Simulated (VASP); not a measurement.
# How the atoms of LaAlGe vibrate

LaAlGe, tetragonal, space group I4₁md (No. 109). Drawn are two of the zone-centre modes. The arrows give direction and relative size of each atom's displacement. Modes computed with PBE in VASP, at the computed lattice constants.

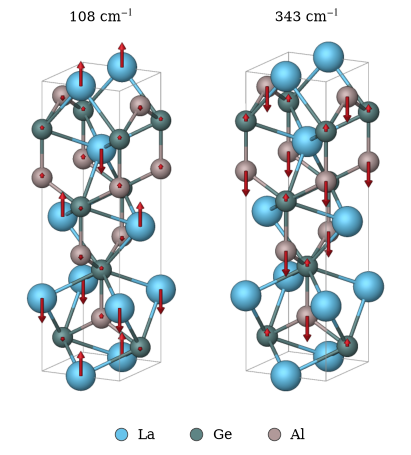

- The mode at 108 cm⁻¹: La has 98 % of the kinetic energy.
- The mode at 343 cm⁻¹: Al has 79 % of the kinetic energy.

The run (VASP, finite displacements, PBE, LaAlGe, 6 atoms, k-mesh 8×8×8, cutoff 450 eV) took 20 min on 8 MPI ranks of Intel Xeon Platinum 8259CL at 2.50GHz (Skylake/Cascade Lake), shared host.
